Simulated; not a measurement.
# AlCo (Pm-3m): modes against uniaxial strain along [110], part 2 of 2

Wanted: the shifts of the zone-centre modes of AlCo (Pm-3m) with strain.

DFT PBEsol, scalar-relativistic, plane waves, PAW; PAW set soft_1.

So far. Step 3 (Tight relaxation): The forces vanish by symmetry and the pressure is 0.001 GPa, within the tolerances set. The cell now holds 11.24 Å³/atom.

### Step 4. Modes at rest

The force constants come from the linear response of the density to a displacement.

The modes at rest are the reference of the series.

Input file input.yaml:

```yaml
crystal:
  lattice:
    - [2.8222089274, 0.0, 0.0]
    - [0.0, 2.8222089274, 0.0]
    - [0.0, 0.0, 2.8222089274]
  atoms:
    - { symbol: Al, position: [0.0, 0.0, 0.0] }
    - { symbol: Co, position: [0.5, 0.5, 0.5] }
kpoints:
  mp_grid: { grid: [16, 16, 16] }
hamiltonian:
  xc: pbesol
  pseudopotentials: { kind: paw, paw: { folder: soft_1 }, xc_functional: pbe }
scf:
  occupations: { method: methfessel_paxton, width: 0.2 }
output:
  eigenvalues: true
phonons:
  method: dfpt
```

Started as:

```
> dft run input.yaml --threads 4 --pin off --max-ram 10240MiB --backend cpu --events-out ev --progress --plain --runs-dir out
```

Numbers of over 12 decimals in the logs are rounded to 6 here.

Output:

```text
[...]
Crystal: 2 atoms, lattice volume = 22.479 Å³
Basis set: ecut = 420 eV, 461 PW (Γ), exchange–correlation on 40×40×40 points (8 copies of the dense FFT grid, shifted against one another)
Bands: 14, of which v1, the nominal top of the filled ones, is band 10 counted from 1 (9 counted from 0)
Symmetry: 48 space group operations
k-points: 405 of 4096 (irreducible under 8 space group operations, time reversal used)
[...]
SCF iter   1: F=—  HF=-5618.992145 eV  |F-HF|=—  |Δ(HF+E_count)|=         —  Δρ=7.01e-2  dr2=9.44e-1  ethr=3.10e-3  ⟨swp⟩=4.1  Hψ=25778  notcnv=0
[...]
SCF iter   9: F=-5618.777913 eV  HF=-5618.777913 eV  |F-HF|=9.09e-13  |Δ(HF+E_count)|=  2.46e-11  S|Δr|=    0.00e0  Δρ=4.65e-8  dr2=4.31e-13  ethr=1.00e-12  ⟨swp⟩=5.1  Hψ=23063  notcnv=0
SCF 1 converged in 9 iterations: F = -5618.777913 eV  dr2 = 4.31e-13
[...]
DFPT response loops at Γ: preconditioner auto → Kerker (q_TF=auto, 2.676 Å⁻¹) (partly filled bands, converged f_vac=0.000); β = 1.00, the filter's whole step (`scf.mixing.beta` (0.50) is not read by the response loops under this deck's `scf.mixing.preconditioner`; to damp them name `kerker` or `kerker_dos`, under which they read `scf.mixing.beta`, and type it under 1.00, their step now; both keys bind the ground state too); Broyden in place of MSR1
SCF converged after 9 iterations
[...]
Free energy (F): -5618.777913 eV
[...]
Internal energy: -5618.779781 eV  (E = F + TS)
E sigma→0 (E₀):  -5618.778380 eV
Entropy (-TS):   0.001868 eV (0.934 meV/atom)
Fermi energy:    14.862562 eV
[...]
--- Band table (eV; the first three rows and the last of 405) ---
  k-point 0: bands = [... 6 lower, 11.7182, 14.0017, 14.0017, 14.0017, 20.9375, 20.9375, 20.9375, 23.6916]
  k-point 1: bands = [... 6 lower, 11.7398, 13.9592, 13.9592, 14.0062, 20.1818, 21.0437, 21.0437, 23.6788]
  k-point 2: bands = [... 6 lower, 11.8020, 13.8425, 13.8425, 14.0191, 18.8392, 21.3520, 21.3520, 23.6409]
  k-point 404: bands = [... 6 lower, 10.7726, 14.6327, 14.6327, 17.1846, 17.1846, 17.1846, 19.2535, 20.3869]
--- Phonons (Γ-DFPT): 2 representative perturbations + reference, on 405 of 4096 k-points (Σ response iterations 6) ---
  k mesh reduced under 8 symmetry operations, with k and −k counted as one. Each operation leaves every solved perturbation unchanged. A smaller set is not used because it would not reduce the number of displacements times k-points to solve
  ASR residual: 2.139e-5 → 0.000e0 eV/Å²; symmetrization residual: 2.032e-6 eV/Å²
  ASR residual per site (eV/Å²): 1.52e-6 2.14e-5
  Γ frequencies (cm⁻¹): 0.00 0.00 0.00 339.92 339.92 339.92
  non-analytic LO–TO correction: not included (Born effective charges unavailable; polar crystals: no LO–TO splitting at Γ)
```

It took 8.8 s on 4 threads of Arm Neoverse V1, shared host; peak memory 0.66 GiB.

Numbers from this step:

| Property | Result |
| --- | --- |
| sum-rule residual before enforcement | 2.14e-5 eV/Å² |
| point group | m-3m |
| highest optical mode at the zone centre (no LO-TO term) | 339.9 cm⁻¹ |
| lowest optical zone-centre mode | 339.9 cm⁻¹ |

Patterns of degenerate modes are one choice out of their space. Modes at Γ, with each element's share of the kinetic energy:

```tsv
mode	frequency (cm⁻¹)	symmetry	Al %	Co %
1	0.0	acoustic	31	69
2	0.0	acoustic	31	69
3	0.0	acoustic	31	69
4	339.9	T1u	69	31
5	339.9	T1u	69	31
6	339.9	T1u	69	31
```

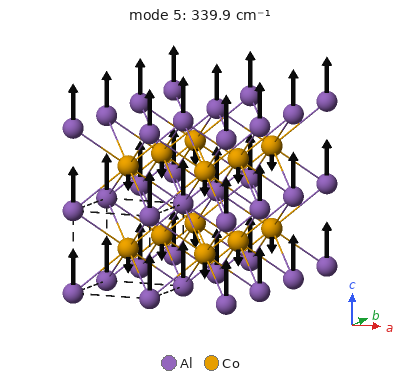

Displacement patterns of mode 5 at Γ; arrows are exaggerated. 2×3×2 cells are drawn. Some periodic images of atoms are drawn too.

Before it was imposed, the acoustic sum rule was missed by 2.1e-5 eV/Å². Small misses are needed for a sound result but don't prove that mesh and cutoff are converged. The lowest optical mode is real, 340 cm⁻¹.

### Step 5. A member of the series: uniaxial strain of +4 % along [110]

The cell takes a uniaxial strain of +4 % along [110]. The strained length and the angles are held, while the rest of the cell and the atoms relax.

input.yaml, the sections that differ from step 4:

```yaml
crystal:
  lattice:
    - [2.8762930877, 0.0588041969, 0.0]
    - [0.0588041969, 2.8762930877, 0.0]
    - [0.0, 0.0, 2.7936221982]
  atoms:
    - { symbol: Al, position: [0.0, 0.0, 0.0] }
    - { symbol: Co, position: [0.5, 0.5, 0.5] }
  conventional_axes: [[1, 1, 0], [-1, 1, 0], [0, 0, 1]]
output:
  forces: true
  stress: true
  eigenvalues: true
relax:
  adjacent_minimum: "off"
  f_tol: 0.001
  max_steps: 60
  cell: { stress_tol: 0.01, fix: [a, angles] }
# kpoints, hamiltonian, scf: as in step 4
# phonons: removed
```

Output:

```text
[...]
Crystal: 2 atoms, lattice volume = 23.102 Å³
Basis set: ecut = 420 eV, 461 PW (Γ), exchange–correlation on 40×40×40 points (8 copies of the dense FFT grid, shifted against one another)
Bands: 14, of which v1, the nominal top of the filled ones, is band 10 counted from 1 (9 counted from 0)
Symmetry: 8 space group operations
[...]
k-points: 657 of 4096
[...]
k-point 656: bands = [... 6 lower, 10.5338, 14.1574, 14.2791, 16.4433, 16.7493, 17.0373, 18.7147, 19.5556]
--- Relaxed structure (4 steps of the walk, 4 accepted, 1 SCFs on fresh bases) ---
[...]
cell:  # Å, volume = 23.0256 Å³
    - [2.875316, 0.059781, 0.0]
    - [0.059781, 2.875316, 0.0]
    - [0.0, 0.0, 2.786302]
  atoms:
    - { symbol: Al, position: [0, 0, 0.0] }
    - { symbol: Co, position: [0.500000, 0.500000, 0.5] }
[key lines of the parts left out:]
SCF converged after 5 iterations
Free energy (F): -5618.744082 eV
Fermi energy:    14.412954 eV
P = ⅓ Tr σ = -3.9773 GPa (-39.773 kbar)
```

Run time: 16 s. Hardware: 4 threads; peak memory 0.52 GiB; 60 s of CPU time.

Relaxation path:

```tsv
step	energy less that of the first step (eV)	largest force component (eV/Å)	pressure (GPa)	volume (Å³)
1	0.0000	0.0000	-4.59	23.10
2	-0.0002	0.0000	-4.21	23.05
3	-0.0002	0.0000	-3.98	23.03
4	-0.0002	0.0000	-3.98	23.03
5*	-0.0002	0.0000	-3.98	23.03
```

Relaxation steps marked * repeat the geometry before them on a plane-wave basis chosen anew for their cell, so energy and pressure can jump there.

Forces are held to the 8 operations that the run works with; a distortion that breaks them can't arise in this run.

```tsv
conventional cell, symmetrised	before	after	change
a (Å)	3.985	3.982	-0.1 %
b (Å)	4.151	4.151	+0.0 %
c (Å)	2.794	2.786	-0.3 %
volume (Å³/atom)	11.55	11.51	-0.3 %
```

The relaxed structure:

```
Al Co
1.0
     2.87532    0.05978    0.00000
     0.05978    2.87532    0.00000
     0.00000    0.00000    2.78630
Al Co
1 1
Direct
  0.00000 0.00000 0.00000
  0.50000 0.50000 0.50000
```

Numbers from this step:

| Property | Result |
| --- | --- |
| pressure | -3.977 GPa |
| volume per atom | 11.51 Å³ |

The forces vanish by symmetry.

### Step 6. Zone-centre modes of the member: uniaxial strain of +4 % along [110]

The zone-centre modes follow for uniaxial strain of +4 % along [110].

input.yaml, the sections that differ from step 5:

```yaml
crystal:
  lattice:
    - [2.8753164623, 0.0597808223, 0.0]
    - [0.0597808223, 2.8753164623, 0.0]
    - [0.0, 0.0, 2.7863023983]
  atoms:
    - { symbol: Al, position: [0.0, 0.0, 0.0] }
    - { symbol: Co, position: [0.5, 0.5, 0.5] }
output:
  eigenvalues: true
phonons:
  method: dfpt
# kpoints, hamiltonian, scf: as in step 5
# relax: removed
```

Output:

```text
zone centre: on kpoints.mp_grid the ground state, and the responses unless they are solved on pairs of k-points, stand on 1170 of the mesh's 4096 k-points, reduced under 4 symmetry operations, with k and −k counted as one. Each operation leaves every solved displacement unchanged or reverses it
[...]
Crystal: 2 atoms, lattice volume = 23.026 Å³
Basis set: ecut = 420 eV, 453 PW (Γ), exchange–correlation on 40×40×40 points (8 copies of the dense FFT grid, shifted against one another)
Bands: 14, of which v1, the nominal top of the filled ones, is band 10 counted from 1 (9 counted from 0)
Symmetry: 8 space group operations
k-points: 1170 of 4096 (irreducible under 4 space group operations)
[...]
SCF iter   1: F=—  HF=-5618.973164 eV  |F-HF|=—  |Δ(HF+E_count)|=         —  Δρ=7.47e-2  dr2=1.11e0  ethr=3.10e-3  ⟨swp⟩=4.0  Hψ=74337  notcnv=0
[...]
SCF iter   9: F=-5618.744082 eV  HF=-5618.744082 eV  |F-HF|=3.64e-12  |Δ(HF+E_count)|=  1.82e-11  S|Δr|=    0.00e0  Δρ=6.02e-8  dr2=3.00e-13  ethr=1.00e-12  ⟨swp⟩=5.1  Hψ=67097  notcnv=0
SCF 1 converged in 9 iterations: F = -5618.744082 eV  dr2 = 3.00e-13
[...]
SCF converged after 9 iterations
[...]
Free energy (F): -5618.744082 eV
[...]
Internal energy: -5618.744082 eV  (E = F + TS)
E sigma→0 (E₀):  -5618.744082 eV
Entropy (-TS):   -0.000001 eV (-0.000 meV/atom)
Fermi energy:    14.412954 eV
[...]
--- Band table (eV; the first three rows and the last of 1170) ---
  k-point 0: bands = [... 6 lower, 11.4334, 13.5197, 13.5965, 13.7148, 19.9066, 20.1566, 21.1729, 23.0781]
  k-point 1: bands = [... 6 lower, 11.4342, 13.5249, 13.5469, 13.6694, 20.0204, 20.2640, 20.2937, 23.0713]
  k-point 2: bands = [... 6 lower, 11.4792, 13.4119, 13.5399, 13.5452, 18.8520, 20.3487, 20.5751, 23.0510]
  k-point 1169: bands = [... 6 lower, 10.5338, 14.1574, 14.2791, 16.4433, 16.7493, 17.0373, 18.7147, 19.5556]
[...]
ASR residual: 1.044e-5 → 0.000e0 eV/Å²; symmetrization residual: 1.960e-6 eV/Å²
  ASR residual per site (eV/Å²): 1.87e-6 1.04e-5
  Γ frequencies (cm⁻¹): 0.00 0.00 0.00 293.32 326.64 355.00
[...]
```

Wall time 37 s (4 threads); peak memory 1.3 GiB; 2.3 min of CPU time.

This step gave:

- sum-rule residual before enforcement: 1.04e-5 eV/Å²
- point group: mmm
- highest optical mode at the zone centre (no LO-TO term): 355 cm⁻¹
- lowest optical zone-centre mode: 293.3 cm⁻¹

Patterns of degenerate modes are one choice out of their space. The modes at Γ (shares of kinetic energy by element, %):

```tsv
mode	frequency (cm⁻¹)	symmetry	Al %	Co %
1	0.0	acoustic	31	69
2	0.0	acoustic	31	69
3	0.0	acoustic	31	69
4	293.3	B2u	69	31
5	326.6	B1u	69	31
6	355.0	B3u	69	31
```

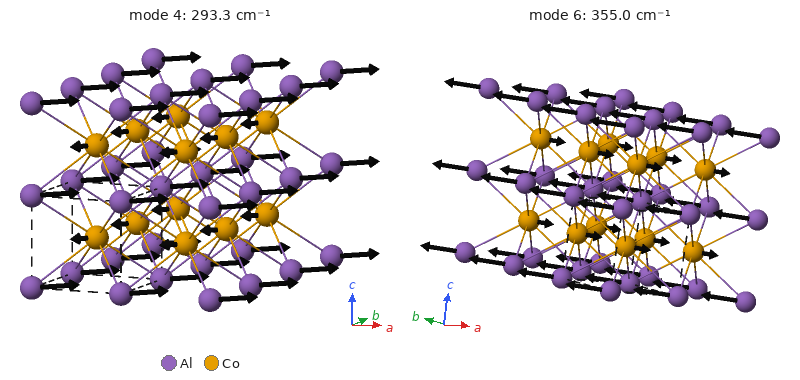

Displacement patterns of modes 4 and 6 at Γ; arrows are exaggerated. 2×3×2 cells are drawn. Some periodic images of atoms are drawn too.

The lowest optical mode is real, 293 cm⁻¹, and the highest lies at 355.0 cm⁻¹.

Between step 4 and this run (strain 4 %) the value for the highest optical mode at the zone centre (no LO-TO term) moves from 340 cm⁻¹ to 355 cm⁻¹ (+4 %).

### Step 7. Relaxation of a member: uniaxial strain of -4 % along [110]

The cell takes a uniaxial strain of -4 % along [110]. The strained length and the angles are held, while the rest of the cell and the atoms relax.

input.yaml, the sections that differ from step 6:

```yaml
crystal:
  lattice:
    - [2.765358308, -0.0560377377, 0.0]
    - [-0.0560377377, 2.765358308, 0.0]
    - [0.0, 0.0, 2.8702544565]
  atoms:
    - { symbol: Al, position: [0.0, 0.0, 0.0] }
    - { symbol: Co, position: [0.5, 0.5, 0.5] }
  conventional_axes: [[1, 1, 0], [-1, 1, 0], [0, 0, 1]]
output:
  forces: true
  stress: true
  eigenvalues: true
relax:
  adjacent_minimum: "off"
  f_tol: 0.001
  max_steps: 60
  cell: { stress_tol: 0.01, fix: [a, angles] }
# kpoints, hamiltonian, scf: as in step 6
# phonons: removed
```

Output:

```text
[...]
Crystal: 2 atoms, lattice volume = 21.940 Å³
Basis set: ecut = 420 eV, 441 PW (Γ), exchange–correlation on 40×40×40 points (8 copies of the dense FFT grid, shifted against one another)
Bands: 14, of which v1, the nominal top of the filled ones, is band 10 counted from 1 (9 counted from 0)
Symmetry: 8 space group operations
[...]
k-points: 657 of 4096
[...]
k-point 656: bands = [... 6 lower, 11.0938, 14.8674, 15.0349, 17.2518, 17.3259, 17.9052, 19.8238, 20.3972]
--- Relaxed structure (4 steps of the walk, 4 accepted, 1 SCFs on fresh bases) ---
[...]
cell:  # Å, volume = 22.0846 Å³
    - [2.764991, -0.055671, 0.0]
    - [-0.055671, 2.764991, 0.0]
    - [0.0, 0.0, 2.889868]
  atoms:
    - { symbol: Al, position: [0, 0, 0] }
    - { symbol: Co, position: [0.5, 0.5, 0.500000] }
[key lines of the parts left out:]
SCF converged after 5 iterations
Free energy (F): -5618.742746 eV
Fermi energy:    15.106495 eV
P = ⅓ Tr σ = 4.1187 GPa (41.187 kbar)
```

Run time: 15 s. Hardware: 4 threads; peak memory 0.51 GiB; 55 s of CPU time.

Step by step:

```tsv
step	energy less that of the first step (eV)	largest force component (eV/Å)	pressure (GPa)	volume (Å³)
1	0.0000	0.0000	5.44	21.94
2	-0.0006	0.0000	4.78	22.01
3	-0.0008	0.0000	4.13	22.08
4	-0.0008	0.0000	4.12	22.08
5*	-0.0008	0.0000	4.12	22.08
```

Relaxation steps marked * repeat the geometry before them on a plane-wave basis chosen anew for their cell, so energy and pressure can jump there.

Forces are held to the 8 operations that the run works with; a distortion that breaks them can't arise in this run.

```tsv
conventional cell, symmetrised	before	after	change
a (Å)	3.832	3.832	-0.0 %
b (Å)	3.990	3.989	-0.0 %
c (Å)	2.870	2.890	+0.7 %
volume (Å³/atom)	10.97	11.04	+0.7 %
```

Final coordinates:

```cif
data_structure
_symmetry_space_group_name_H-M 'P 1'
_symmetry_Int_Tables_number 1
_cell_length_a 2.7656
_cell_length_b 2.7656
_cell_length_c 2.8899
_cell_angle_alpha 90.000
_cell_angle_beta 90.000
_cell_angle_gamma 92.307
_cell_volume 22.08
loop_
_atom_site_label
_atom_site_type_symbol
_atom_site_fract_x
_atom_site_fract_y
_atom_site_fract_z
_atom_site_occupancy
Al1 Al 0.00000 0.00000 0.00000 1
Co2 Co 0.50000 0.50000 0.50000 1
```

This step gave:

| Quantity | Value |
| --- | --- |
| pressure | 4.119 GPa |
| volume per atom | 11.04 Å³ |

The forces vanish by symmetry.

### Step 8. Zone-centre modes of the member: uniaxial strain of -4 % along [110]

The zone-centre modes follow for uniaxial strain of -4 % along [110].

input.yaml, the sections that differ from step 7:

```yaml
crystal:
  lattice:
    - [2.7649913674, -0.0556707971, 0.0]
    - [-0.0556707971, 2.7649913674, 0.0]
    - [0.0, 0.0, 2.8898681289]
  atoms:
    - { symbol: Al, position: [0.0, 0.0, 0.0] }
    - { symbol: Co, position: [0.5, 0.5, 0.5] }
output:
  eigenvalues: true
phonons:
  method: dfpt
# kpoints, hamiltonian, scf: as in step 7
# relax: removed
```

Output:

```text
[...]
Crystal: 2 atoms, lattice volume = 22.085 Å³
Basis set: ecut = 420 eV, 441 PW (Γ), exchange–correlation on 40×40×40 points (8 copies of the dense FFT grid, shifted against one another)
Bands: 14, of which v1, the nominal top of the filled ones, is band 10 counted from 1 (9 counted from 0)
Symmetry: 8 space group operations
k-points: 1170 of 4096 (irreducible under 4 space group operations)
[...]
k-point 2: bands = [... 6 lower, 12.0735, 14.0499, 14.1848, 14.4225, 18.4711, 22.2166, 22.4088, 24.1642]
  k-point 1169: bands = [... 6 lower, 11.0938, 14.8674, 15.0349, 17.2518, 17.3259, 17.9052, 19.8238, 20.3972]
[...]
ASR residual: 4.419e-5 → 0.000e0 eV/Å²; symmetrization residual: 2.237e-6 eV/Å²
  ASR residual per site (eV/Å²): 1.42e-6 4.42e-5
  Γ frequencies (cm⁻¹): 0.00 0.00 0.00 318.97 354.04 375.78
[...]
[key lines of the parts left out:]
SCF converged after 9 iterations
Free energy (F): -5618.742746 eV
Fermi energy:    15.106496 eV
```

It took 36 s on 4 threads; peak memory 1.3 GiB.

Numbers from this step:

- sum-rule residual before enforcement: 4.42e-5 eV/Å²
- highest optical mode at the zone centre (no LO-TO term): 375.8 cm⁻¹
- lowest optical zone-centre mode: 319.0 cm⁻¹

Patterns of degenerate modes are one choice out of their space. The modes at Γ (shares of kinetic energy by element, %):

```tsv
mode	frequency (cm⁻¹)	symmetry	Al %	Co %
1	0.0	acoustic	31	69
2	0.0	acoustic	31	69
3	0.0	acoustic	31	69
4	319.0	B2u	69	31
5	354.0	B1u	69	31
6	375.8	B3u	69	31
```

The lowest optical mode is real, 319 cm⁻¹, and the highest lies at 375.8 cm⁻¹.

For the highest optical mode at the zone centre (no LO-TO term), step 4 gave 340 cm⁻¹; this run, with strain -4 %, gives 376 cm⁻¹ (+11 %).

### Step 9. The series together

The members are set side by side, also those not shown above.

Stress is positive in compression; energies are extrapolated to zero smearing, and E0 is that at rest; the edges not held and the atoms are relaxed in each cell; all runs use 16×16×16 k points and Methfessel-Paxton smearing of 0.2 eV. State of the crystal along the series:

```tsv
strain (%)	stress along the axis (GPa)	free strain along [-110] (%)	free strain along [001] (%)	E - E0 (meV/atom)
-4	12.35	-0.05481	2.397	17.97
-3	9.263	-0.0288	1.702	10.11
-2	6.167	-0.006895	1.065	4.487
-1	3.092	0.008809	0.4883	1.119
0	5.47e-4	0	0	0
1	-3.103	-0.03928	-0.3962	1.119
2	-6.158	-0.09939	-0.7257	4.414
3	-9.11	-0.1673	-1.013	9.794
4	-11.93	-0.2365	-1.272	17.15
```

Optical modes are counted from below at rest and tracked from member to member by their patterns, and modes that stay within 0.3 cm⁻¹ of each other stand once; labels, where given, are those at rest; the edges not held and the atoms are relaxed in each cell; all runs use 16×16×16 k points and Methfessel-Paxton smearing of 0.2 eV. Optical modes along the series:

```tsv
strain (%)	optical mode 1 T1u, moving along [110] (cm⁻¹)	optical mode 2 T1u, moving along [001] (cm⁻¹)	optical mode 3 T1u, moving along [-110] (cm⁻¹)
-4	375.8	354	319
-3	367.9	350.6	324.9
-2	359.3	347.1	330.3
-1	350.1	343.5	335.3
0	339.9	339.9	339.9
1	328.9	336.4	344.1
2	317.4	333	348.1
3	305.5	329.7	351.7
4	293.3	326.6	355
```

Value and slope at zero strain of a cubic (a lower polynomial where under five rows exist) through the rows within 2 % of rest. Slopes at rest:

```tsv
mode	frequency (cm⁻¹)	shift per percent of strain (cm⁻¹)	shift per GPa of compressive stress (cm⁻¹)
optical mode 1 T1u, moving along [110]	339.9	-10.59	3.41
optical mode 2 T1u, moving along [001]	339.9	-3.56	1.15
optical mode 3 T1u, moving along [-110]	339.9	4.41	-1.42
```

### Step 10. What came out

```json
{
  "members": "9",
  "highest optical mode at the zone centre (no LO-TO term), at rest": "339.9 cm⁻¹",
  "Young’s modulus along [110]": "310 GPa",
  "optical mode 1 T1u, moving along [110], shift per percent": "-10.59 cm⁻¹",
  "optical mode 2 T1u, moving along [001], shift per percent": "-3.56 cm⁻¹",
  "optical mode 3 T1u, moving along [-110], shift per percent": "4.41 cm⁻¹"
}
```

What this shows: The stress changes by 3.10 GPa for each percent, a Young’s modulus of 310 GPa along [110]. For each percent the free edges respond with -0.02 % along [-110] and -0.44 % along [001]. The strain lowers the symmetry: the level at 339.9 cm⁻¹ splits, into 375.8, 354.0 and 319.0 cm⁻¹ at -4 %. The fastest shift in the table of slopes is -10.6 cm⁻¹ for each percent (optical mode 1 T1u, moving along [110]), or 3.4 cm⁻¹ for each GPa of compressive stress. For small strain, the measured shift of a line that Raman or infrared light can see, divided by its slope, estimates the stress, if the state of stress is of this kind. These are harmonic frequencies at zero temperature: anharmonic shifts, linewidths and thermal expansion are left out. With no gap, or one that is small against the smearing, the frequencies hang on the k mesh and the smearing, most of all near Kohn anomalies. The runs are without spin polarisation, although Co often carries a moment. The PAW files were made for PBE; the program adapts parts of them to the functional of the run, but their partial waves stay those of PBE, an approximation that was not tested in this session. Only the zone centre was solved, so an instability at another wavevector cannot show here.

[Logs are printed without paths, hosts, clocks, repeated set-up lines and the standing remarks that a program may print on its own settings, such as how far it seeks lower states.]

[Hosts, paths, dates, database ids (printed as entryN), source tags and the programs' standing remarks are cut or masked in the printed files.]
